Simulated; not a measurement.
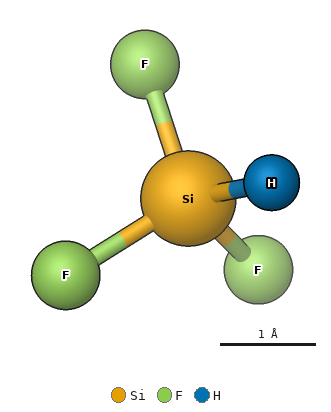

**Figure 1.** The structure as given in the input (ball-and-stick view, seen at a tilt). Bond lengths as drawn: F–Si 1.57 to 1.58 Å and H–Si 1.46 Å.

**Run report: SiHF3, geometry relaxation**

SiHF3, computed with RKS PBE0-D4/def2-TZVP.

Figures and captions count atoms from 1; the log counts them from 0 in places.

The input:
```yaml
crystal:
  periodic: [false, false, false]
  atoms:
    - {symbol: Si, position_ang: [-0.207107, 1.168267, -0.335135]}
    - {symbol: F, position_ang: [-0.947267, 0.737172, -1.651658]}
    - {symbol: F, position_ang: [-1.272606, 1.350962, 0.804350]}
    - {symbol: H, position_ang: [0.559602, 2.394173, -0.540003]}
    - {symbol: F, position_ang: [0.754746, -0.012460, 0.087394]}
basis:
  gaussian: {orbitals: def2-TZVP}
hamiltonian: {xc: pbe0, dispersion: d4}
relax: {f_tol: 0.005, max_steps: 200}
```

Command:
```bash
dft run in.yaml --threads 8 --pin off --events-out ev --progress --plain --max-ram 19148MiB
```

Log:
```
Functional definition: PBE0
  name "PBE0"
  cite "Adamo & Barone, J. Chem. Phys. 110, 6158 (1999) doi:10.1063/1.478522"
  cite "Perdew, Burke & Ernzerhof, Phys. Rev. Lett. 77, 3865 (1996) doi:10.1103/PhysRevLett.77.3865"
  parent pbe
  parameter a = 0.25
  parameter kappa = 0.804
  parameter beta = 0.06672455060314922
  exchange = (1 - a)*pbe_x(kappa = kappa, mu = beta*pi^2/3) + a*exact_x
  correlation = pbe_c(beta = beta)
780 factors; their error is unknown
mean field evaluation 1: about -16039.6475 eV, gradient 5.0e1 eV
mean field evaluation 2: about -16035.8452 eV, gradient 7.4e1 eV
mean field evaluation 4: about -16042.8642 eV, gradient 4.5e-1 eV
mean field evaluation 8: about -16042.9306 eV, gradient 1.5e-1 eV
mean field evaluation 16: about -16042.9306 eV, gradient 5.0e-6 eV
mean field -16042.93059481 eV, -589.5668250704 hartree, gradient 5.0e-6 eV, S^2 0.000000; 0 other end points of the search recorded, 0 dependent functions left out
the calculation of the forces begins
reference -16042.93061555 eV, -589.5668258325 hartree; 21, 21 occupied and 115, 115 virtual orbitals, 780 factors
relax step   1: F+E_penalty+E_count = -16042.98947559 eV  Δ(F+E_penalty+E_count) = +0.000e0 eV  max|allowed force component| = 2.937e-1 eV/Å  Δτ_max = 0.0000 Å  (24 SCF iters, accepted)
these checks for a lower state are left out or cut short: starts, cluster_reference, orbital_swaps, neighbouring_geometries, increment
780 factors; their error is unknown
mean field -16042.93178343 eV, -589.5668687513 hartree, gradient 2.2e-5 eV, S^2 0.000000; 0 other end points of the search recorded, 0 dependent functions left out
the calculation of the forces begins
reference -16042.93180417 eV, -589.5668695134 hartree; 21, 21 occupied and 115, 115 virtual orbitals, 780 factors
relax step   2: F+E_penalty+E_count = -16042.99066397 eV  Δ(F+E_penalty+E_count) = -1.188e-3 eV  max|allowed force component| = 1.918e-1 eV/Å  Δτ_max = 0.0037 Å  (27 SCF iters, accepted)
these checks for a lower state are left out or cut short: starts, cluster_reference, orbital_swaps, neighbouring_geometries, increment
780 factors; their error is unknown
mean field -16042.93252818 eV, -589.5668961204 hartree, gradient 2.3e-5 eV, S^2 0.000000; 0 other end points of the search recorded, 0 dependent functions left out
the calculation of the forces begins
reference -16042.93254892 eV, -589.5668968824 hartree; 21, 21 occupied and 115, 115 virtual orbitals, 780 factors
relax step   3: F+E_penalty+E_count = -16042.99140960 eV  Δ(F+E_penalty+E_count) = -7.456e-4 eV  max|allowed force component| = 1.272e-2 eV/Å  Δτ_max = 0.0050 Å  (27 SCF iters, accepted)
these checks for a lower state are left out or cut short: starts, cluster_reference, orbital_swaps, neighbouring_geometries, increment
780 factors; their error is unknown
mean field evaluation 32: about -16042.9325 eV, gradient 3.1e-2 eV
mean field -16042.93253506 eV, -589.5668963732 hartree, gradient 3.9e-5 eV, S^2 0.000000; 0 other end points of the search recorded, 0 dependent functions left out
the calculation of the forces begins
reference -16042.93255580 eV, -589.5668971353 hartree; 21, 21 occupied and 115, 115 virtual orbitals, 780 factors
relax step   4: F+E_penalty+E_count = -16042.99141670 eV  Δ(F+E_penalty+E_count) = -7.099e-6 eV  max|allowed force component| = 4.108e-4 eV/Å  Δτ_max = 0.0008 Å  (18 SCF iters, accepted)
```

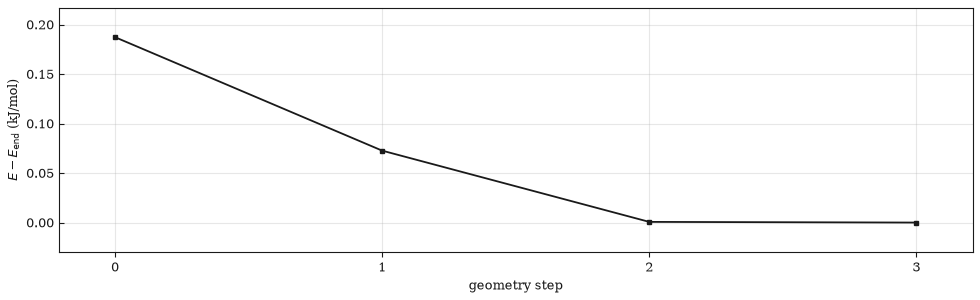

**Figure 2.** Progress of the relaxation, step by step (the first geometry is step 0 here and step 1 in the log). The energy falls by 0.19 kJ/mol in 3 geometry steps. Largest force component: 0.29 eV/Å at the start, 0.00041 eV/Å at the end. The largest move after the best rigid fit is that of Si1, 0.009 Å. By element the largest moves are Si 0.009 Å, H 0.004 Å, F 0.004 Å. Among the contacts that change: Si1–F5 1.580 → 1.573 Å. (Atoms are counted from 1 in the order of the input.)

```
780 factors; their error is unknown
mean field -16042.93253506 eV, -589.5668963732 hartree, gradient 3.9e-5 eV, S^2 0.000000; 1 other end points of the search recorded, 0 dependent functions left out
the calculation of the forces begins
reference -16042.93255580 eV, -589.5668971353 hartree; 21, 21 occupied and 115, 115 virtual orbitals, 780 factors
Total energy: -16042.99143744 eV, -589.5690609958 hartree
Atom 0 at    -0.201422     1.161984    -0.332802 Å, force     0.000237     0.000411    -0.000071 eV/Å
Atom 1 at    -0.948889     0.740797    -1.651117 Å, force    -0.000090    -0.000049    -0.000075 eV/Å
Atom 2 at    -1.273791     1.353860     0.801780 Å, force    -0.000109    -0.000013     0.000065 eV/Å
Atom 3 at     0.555583     2.394569    -0.540601 Å, force    -0.000123    -0.000236     0.000043 eV/Å
Atom 4 at     0.755887    -0.013095     0.087688 Å, force     0.000085    -0.000112     0.000039 eV/Å
Dipole moment:     0.141866     0.230988    -0.038938 e Å
```

Trajectory as extended XYZ (Å, eV, eV/Å), 4 frames, from step=1 to step=4:
```
5
Properties=species:S:1:pos:R:3:forces:R:3 step=1 energy=-16042.98948
Si   -0.2071    1.1683   -0.3351    0.2937  -0.2888   0.1128
F    -0.9473    0.7372   -1.6517   -0.0596   0.0220  -0.0599
F    -1.2726    1.3510    0.8044   -0.0696   0.0435   0.0247
H     0.5596    2.3942   -0.5400   -0.0256   0.0336  -0.0117
F     0.7547   -0.0125    0.0874   -0.1389   0.1897  -0.0659
5
Properties=species:S:1:pos:R:3:forces:R:3 step=2 energy=-16042.99066
Si   -0.2048    1.1655   -0.3341    0.1918  -0.1745   0.0701
F    -0.9468    0.7388   -1.6519   -0.0422   0.0104  -0.0373
F    -1.2721    1.3526    0.8039   -0.0485   0.0239   0.0157
H     0.5566    2.3952   -0.5406   -0.0122   0.0127  -0.0048
F     0.7545   -0.0140    0.0877   -0.0889   0.1275  -0.0437
5
Properties=species:S:1:pos:R:3:forces:R:3 step=3 energy=-16042.99141
Si   -0.2014    1.1620   -0.3328   -0.0030  -0.0091   0.0019
F    -0.9486    0.7410   -1.6513   -0.0027  -0.0018  -0.0017
F    -1.2735    1.3541    0.8019   -0.0032  -0.0010   0.0016
H     0.5550    2.3940   -0.5405    0.0089   0.0127  -0.0020
F     0.7559   -0.0131    0.0877    0.0001  -0.0008   0.0002
5
Properties=species:S:1:pos:R:3:forces:R:3 step=4 energy=-16042.99142
Si   -0.2014    1.1620   -0.3328    0.0002   0.0004  -0.0001
F    -0.9489    0.7408   -1.6511   -0.0001   0.0000  -0.0001
F    -1.2738    1.3539    0.8018   -0.0001   0.0000   0.0001
H     0.5556    2.3946   -0.5406   -0.0001  -0.0002   0.0000
F     0.7559   -0.0131    0.0877    0.0001  -0.0001   0.0000
```

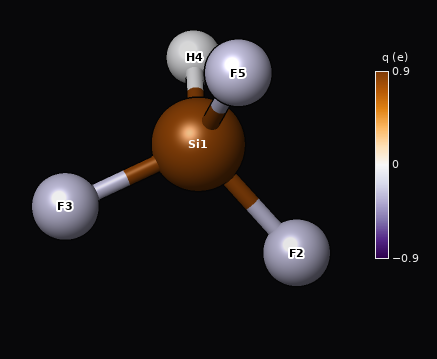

**Figure 3.** Mulliken charges, as the colour of each atom (ball-and-stick view, seen at a tilt; atoms are numbered from 1 in the order of the input; Mulliken charges depend strongly on the basis). By element: Si +0.86, F −0.28 and H −0.02 e.

Summary:

```tsv
quantity	value
outcome	converged
total energy	−16042.9914 eV
mean-field energy	−16042.9326 eV
dispersion energy	−0.0589 eV
SCF solution under orbital rotations	stable
largest force (length of the vector) at the end	under 0.001 eV/Å
dipole moment	1.32 D
hardware	8 threads of Arm Neoverse V1, 23 GiB of memory available, shared host
wall time	2.7 s (CPU time 18 s)
peak memory	0.5 GiB
```
